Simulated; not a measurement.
# Zr3HC2 (P-3m1): charge-density difference against the sublattices from a Python script

The task is a charge-density difference against the sublattices, for Zr3HC2 (P-3m1).

Computed with an electronic-structure code, driven from Python. Level of theory: DFT PBEsol, plane waves, PAW.

## (1) Starting point

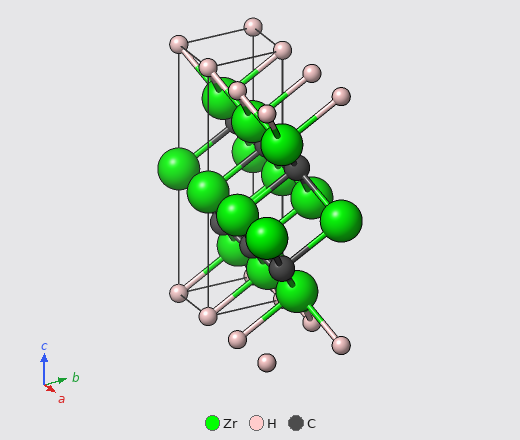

The starting structure, viewed slightly off an axis; zirconium green, hydrogen pink, carbon dark grey. 3×1×1 cells are drawn. Atoms on cell faces are repeated.

The script holds or builds the structure itself.

## (2) The code

zr3hc2.py

```python
import dft as az
import numpy as np

VECTORS = np.array([
    [3.35958, 0.0, 0.0],
    [-1.67979, 2.909482, 0.0],
    [0.0, 0.0, 8.023846],
])
SITES = [
    ("Zr", [0.0, 0.0, 0.5]),
    ("Zr", [1 / 3, 2 / 3, 0.178085]),
    ("Zr", [2 / 3, 1 / 3, 0.821915]),
    ("H", [0.0, 0.0, 0.0]),
    ("C", [1 / 3, 2 / 3, 0.675583]),
    ("C", [2 / 3, 1 / 3, 0.324417]),
]


def make_crystal(cell):
    crystal = az.Crystal(lattice=az.Lattice.of(cell))
    for symbol, position in SITES:
        crystal = crystal.atom(symbol, position)
    return crystal


def main() -> None:
    def solve(crystal):
        return (
            crystal.calculation()
            .functional("pbesol")
            .occupations(az.OccupationsMethod.COLD, width=0.1)
            .basis(460, grid_basis="typed")
            .kpoints(8, 8, 3)
            .density()
            .run(threads=1)
        )


    whole = solve(make_crystal(VECTORS))
    difference = whole.density().channels[0].density_e_per_ang3.copy()
    binding = whole.report["free_energy_ev"]
    for element in ["Zr", "H", "C"]:
        part = az.Crystal(lattice=az.Lattice.of(VECTORS))
        for symbol, position in SITES:
            if symbol == element:
                part = part.atom(symbol, position)
        alone = solve(part)
        difference -= alone.density().channels[0].density_e_per_ang3
        binding -= alone.report["free_energy_ev"]
        print(f"{element} sublattice: {alone.report['n_electrons']:g} electrons, {alone.report['n_iterations']} iterations")

    voxel = abs(np.linalg.det(VECTORS)) / difference.size
    print(f"energy of the crystal less its unpolarised sublattices: {binding / len(SITES):.4f} eV/atom")
    print(f"net charge of the difference {difference.sum() * voxel:.5f} e, charge rearranged {0.5 * np.abs(difference).sum() * voxel:.3f} e")
    print(f"extremes {difference.min():.4f} and {difference.max():.4f} e/A^3")
    for (symbol, position) in SITES:
        index = tuple(int(round(p * n)) % n for p, n in zip(position, difference.shape))
        print(f"  change of the pseudo-density at the grid point nearest {symbol}: {difference[index]:+.4f} e/A^3")


if __name__ == "__main__":
    main()
```

## (3) The calls as engine input

The package turns the script's settings into the engine's input (first run):

```yaml
crystal:
  lattice:
    - [3.35958, 0.0, 0.0]
    - [-1.67979, 2.909482, 0.0]
    - [0.0, 0.0, 8.023846]
  atoms:
    - { symbol: Zr, position: [0.0, 0.0, 0.5] }
    - { symbol: Zr, position: [0.3333333333333333, 0.6666666666666666, 0.178085] }
    - { symbol: Zr, position: [0.6666666666666666, 0.3333333333333333, 0.821915] }
    - { symbol: H, position: [0.0, 0.0, 0.0] }
    - { symbol: C, position: [0.3333333333333333, 0.6666666666666666, 0.675583] }
    - { symbol: C, position: [0.6666666666666666, 0.3333333333333333, 0.324417] }
basis:
  ecutwfc: 460.0
  fft_grid_basis: typed
kpoints:
  mp_grid:
    grid: [8, 8, 3]
hamiltonian:
  xc: pbesol
scf:
  occupations:
    method: cold
    width: 0.1
output:
  write_density: true
```

## (4) Running it

Command:

```sh
$ python zr3hc2.py
```

What it wrote:

```text
Zr sublattice: 36 electrons, 6 iterations
H sublattice: 1 electrons, 6 iterations
C sublattice: 8 electrons, 7 iterations
energy of the crystal less its unpolarised sublattices: -4.0115 eV/atom
net charge of the difference -0.00000 e, charge rearranged 1.399 e
extremes -0.0932 and 0.3777 e/A^3
  change of the pseudo-density at the grid point nearest Zr: -0.0818 e/A^3
  change of the pseudo-density at the grid point nearest Zr: -0.0408 e/A^3
  change of the pseudo-density at the grid point nearest Zr: -0.0408 e/A^3
  change of the pseudo-density at the grid point nearest H: +0.3777 e/A^3
  change of the pseudo-density at the grid point nearest C: +0.2351 e/A^3
  change of the pseudo-density at the grid point nearest C: +0.2351 e/A^3
```

It took 6.3 s on 1 thread of Arm Neoverse V1, shared host; peak memory 0.42 GiB.

## (5) What changed from run to run

The engine's inputs for the other runs:

Run 2, against run 1:

```diff
@@ -10,3 +9,0 @@
-    - { symbol: H, position: [0.0, 0.0, 0.0] }
-    - { symbol: C, position: [0.3333333333333333, 0.6666666666666666, 0.675583] }
-    - { symbol: C, position: [0.6666666666666666, 0.3333333333333333, 0.324417] }
```

Run 3, against run 1:

```diff
@@ -7,3 +6,0 @@
-    - { symbol: Zr, position: [0.0, 0.0, 0.5] }
-    - { symbol: Zr, position: [0.3333333333333333, 0.6666666666666666, 0.178085] }
-    - { symbol: Zr, position: [0.6666666666666666, 0.3333333333333333, 0.821915] }
@@ -11,2 +7,0 @@
-    - { symbol: C, position: [0.3333333333333333, 0.6666666666666666, 0.675583] }
-    - { symbol: C, position: [0.6666666666666666, 0.3333333333333333, 0.324417] }
```

Run 4, against run 1:

```diff
@@ -7,4 +6,0 @@
-    - { symbol: Zr, position: [0.0, 0.0, 0.5] }
-    - { symbol: Zr, position: [0.3333333333333333, 0.6666666666666666, 0.178085] }
-    - { symbol: Zr, position: [0.6666666666666666, 0.3333333333333333, 0.821915] }
-    - { symbol: H, position: [0.0, 0.0, 0.0] }
```

## (6) What the script built

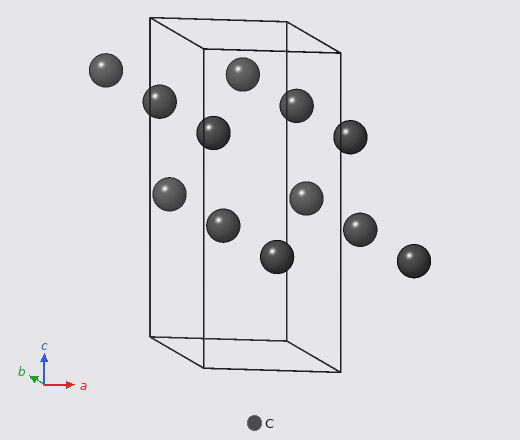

The cell of run 4 as the script built it (2 atoms; carbon dark grey).

## (7) Run by run

One row for each of the 4 runs:

```
run            system  space group  energy (eV/atom)  volume (Å³/atom)  SCF cycles  CPU time (s)
  1  Zr3HC2 (6 atoms)        P-3m1        -2149.9584             13.07           6           2.6
  2      Zr (3 atoms)        P-3m1        -4128.4263             26.14           6           1.7
  3        H (1 atom)       P6/mmm          -12.6306             78.43           6          0.49
  4       C (2 atoms)        P-3m1         -238.8860             39.22           7           0.8
```

Energies are free energies F = E - TS of the smeared occupations. Totals carry meaning only in balanced differences at one level of theory.

## (8) Summary of results

| quantity | value |
| --- | --- |
| crystal less its sublattices | -4.0115 eV/atom |
| runs compared | 4 |

All 4 runs converged, in 6 to 7 cycles. For a metal this k-point mesh is coarse: on a finer one energies can move by several to tens of meV an atom and pressures by half a GPa or more, differences at one mesh by less. Grid values close to the nuclei reflect the PAW or pseudopotential construction, not the all-electron fields. This cell is a computed structure, which may not be the phase found in nature. Charge moved counts every rearrangement, bonding and polarisation too, and is no transfer between atoms; the bare sublattices are artificial references.
